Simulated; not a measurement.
# WO (septet): inputs that go wrong

3 inputs are run for WO (septet) as typed; the log has to tell whether the result can be used and what must change.

Program: an electronic-structure code, Gaussian basis. Level of theory: the settings change from run to run. These are calculated values, not measurements.

17 further runs of the same task are left out: 2 for a known fault of the program, 5 that didn't finish, 10 set aside as unsound or not needed. Runs told in other sessions of the task aren't counted.

## (1) What is computed

The geometry is a PBE0/def2-TZVP stationary point (not a proven minimum). No spin-orbit coupling is included. Elements past krypton take def2 core potentials.

2 atoms, charge 0, spin multiplicity 7.

Atoms are counted from 1 here; the program's logs count them from 0.

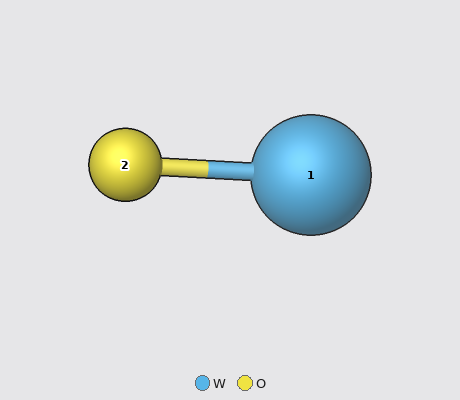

The structure; tungsten blue, oxygen yellow; atoms are numbered from 1 in the order of the file.

## (2) Attempt 1

File in.yaml:

```yaml
crystal:
  periodic: [false, false, false]
  atoms:
    - {symbol: W, position_ang: [0.000000, 0.000000, 0.000000]}
    - {symbol: O, position_ang: [0.000000, 0.000000, 1.994600]}
basis:
  gaussian: {orbitals: def2-SVP}
magnetization: {spin_polarized: false, initial_magnetization: 6}
correlation: {active_space: {window: {electrons: 2, orbitals: 1}}}
```

Run with:

```sh
$ dft run in.yaml --threads 1 --pin off --events-out ev --progress --plain --max-ram 2393MiB
```

Log:

```text
Functional definition: HF
  name "HF"
  cite "Fock, Z. Phys. 61, 126 (1930) doi:10.1007/BF01340294"
  parent pbe
  exchange = exact_x
  correlation = 0
443 factors; integrals over basis functions are off by at most 1.0e-3 eV
mean field evaluation 1: about -3838.4873 eV, gradient 1.5e1 eV
mean field evaluation 2: about -3838.5982 eV, gradient 1.5e1 eV
mean field evaluation 4: about -3839.6877 eV, gradient 2.4e0 eV
mean field evaluation 8: about -3839.7172 eV, gradient 3.9e-1 eV
mean field evaluation 16: about -3839.7188 eV, gradient 1.8e-6 eV
mean field evaluation 32: about -3838.6446 eV, gradient 3.2e-1 eV
mean field evaluation 64: about -3839.1847 eV, gradient 3.8e0 eV
mean field evaluation 96: about -3837.1926 eV, gradient 1.6e1 eV
mean field evaluation 128: about -3839.5492 eV, gradient 2.3e0 eV
mean field -3839.71878753 eV, -141.1070627869 hartree, gradient 1.8e-6 eV, S^2 12.000000; 14 other end points of the search recorded, 0 dependent functions left out
reference -3839.71878753 eV, -141.1070627869 hartree; 14, 8 occupied and 32, 38 virtual orbitals, 443 factors
Error: 2 electrons in 1 orbitals form no window around the highest filled level of the reference
```

Wall time 1.2 s (1 thread of Arm Neoverse V1, shared host).

**Diagnosis.** The run stopped with an error. The active window can't be built from these electrons and orbitals. Cure: choose counts that fit the spin, the electrons and the basis.

## (3) Attempt 2

File in.yaml:

```yaml
crystal:
  periodic: [false, false, false]
  atoms:
    - {symbol: W, position_ang: [0.000000, 0.000000, 0.000000]}
    - {symbol: O, position_ang: [0.000000, 0.000000, 1.994600]}
basis:
  gaussian: {orbitals: def2-SVP}
magnetization: {spin_polarized: false, initial_magnetization: 6}
hamiltonian: {pseudopotentials: {relativity: scalar}}
correlation: {method: sc_nevpt2, electrons: outside_noble_gas}
scf: {lower_state_search: off}
```

Launched as before.

Log:

```text
Error: this correlation method needs an active space: name one as the reference
```

Run time: 0.03 s. Hardware: 1 thread of Arm Neoverse V1, shared host.

**Diagnosis.** The run was refused. This method needs an active space and has none. Cure: add an active_space block.

## (4) Attempt 3

File in.yaml:

```yaml
crystal:
  periodic: [false, false, false]
  atoms:
    - {symbol: W, position_ang: [0.000000, 0.000000, 0.000000]}
    - {symbol: O, position_ang: [0.000000, 0.000000, 1.994600]}
basis:
  gaussian: {orbitals: def2-SVP}
magnetization: {spin_polarized: false, initial_magnetization: 6}
correlation: {method: sc_nevpt2, electrons: valence, active_space: {window: {electrons: 2, orbitals: 1}}}
scf: {lower_state_search: light}
```

Same command.

Log:

```text
Functional definition: HF
  name "HF"
  cite "Fock, Z. Phys. 61, 126 (1930) doi:10.1007/BF01340294"
  parent pbe
  exchange = exact_x
  correlation = 0
443 factors; integrals over basis functions are off by at most 1.0e-3 eV
mean field evaluation 1: about -3838.4873 eV, gradient 1.5e1 eV
mean field evaluation 2: about -3838.5982 eV, gradient 1.5e1 eV
mean field evaluation 4: about -3839.6877 eV, gradient 2.4e0 eV
mean field evaluation 8: about -3839.7172 eV, gradient 3.9e-1 eV
mean field evaluation 16: about -3839.7188 eV, gradient 1.8e-6 eV
mean field evaluation 32: about -3838.6446 eV, gradient 3.2e-1 eV
mean field evaluation 64: about -3839.1847 eV, gradient 3.8e0 eV
mean field evaluation 96: about -3837.1926 eV, gradient 1.6e1 eV
mean field evaluation 128: about -3839.5492 eV, gradient 2.3e0 eV
mean field -3839.71878753 eV, -141.1070627869 hartree, gradient 1.8e-6 eV, S^2 12.000000; 14 other end points of the search recorded, 0 dependent functions left out
reference -3839.71878753 eV, -141.1070627869 hartree; 14, 8 occupied and 32, 38 virtual orbitals, 443 factors
Error: 2 electrons in 1 orbitals form no window around the highest filled level of the reference
```

Wall time 1.2 s (1 thread of Arm Neoverse V1, shared host).

What is wrong: The run stopped with an error. The active window can't be built from these electrons and orbitals. Fix: choose counts that fit the spin, the electrons and the basis.

## (5) Summary

| attempt | level | ended | cause | time |
| --- | --- | --- | --- | --- |
| 1 | CASSCF(2,1)/def2-SVP | stopped by an error | the active window can't be built from these electrons and orbitals | 1.2 s |
| 2 | 'sc_nevpt2'/def2-SVP | refused | this method needs an active space and has none | 0.03 s |
| 3 | NEVPT2(2,1)/def2-SVP | stopped by an error | the active window can't be built from these electrons and orbitals | 1.2 s |

2 stopped by an error, 1 refused.
